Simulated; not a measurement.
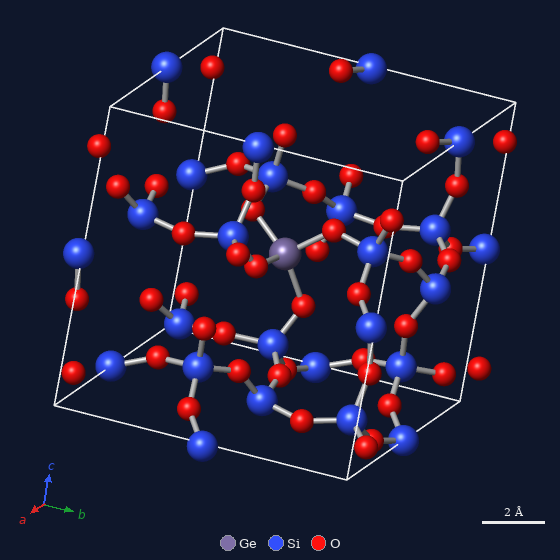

The crystal in a ball-and-stick representation, seen slightly off an axis. The frame is the supercell; atoms at its boundary are shown with their periodic copies. The host is SiO2, in a cell of 48 sites, and the cell carries a charge of -1.

> What imperfection does the supercell contain?

Germanium on a silicon site (a substitutional impurity). It is bonded to four O in a distorted tetrahedral arrangement at about 1.9 to 2.0 Å.

Computed with DFT PBE, scalar-relativistic, plane waves, PAW. Settings: wavefunction cutoff 420 eV, a 2×2×2 k-point mesh, Gaussian smearing of 0.01 eV, collinear spins.

> Does the cell have a net magnetic moment?

Yes, a net moment of 1.0 μB per cell in this solution.

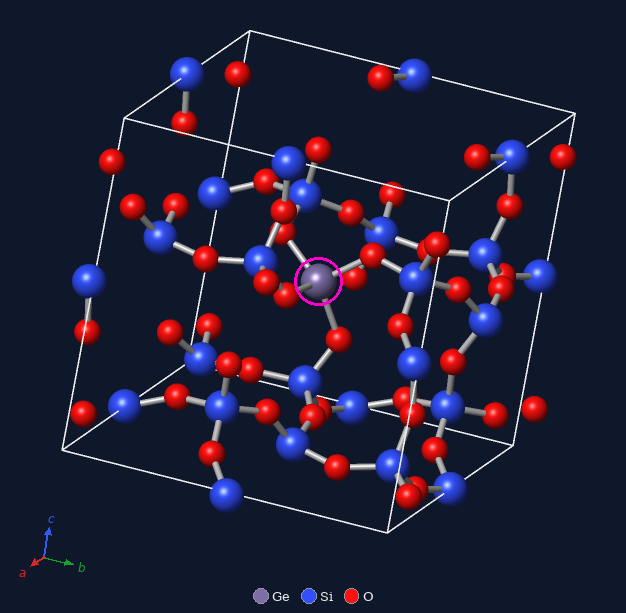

The same cell with a ring at the defect's site.

The atoms were relaxed in the host's cell with DFT PBE, scalar-relativistic, plane waves, PAW.

Run time: the PBE relaxation behind this (48 atoms in its input) needed 15 min of wall time on 4 threads of Arm Neoverse V1, with a peak memory of 2.9 GiB. The machine was shared, and the program was a development build.
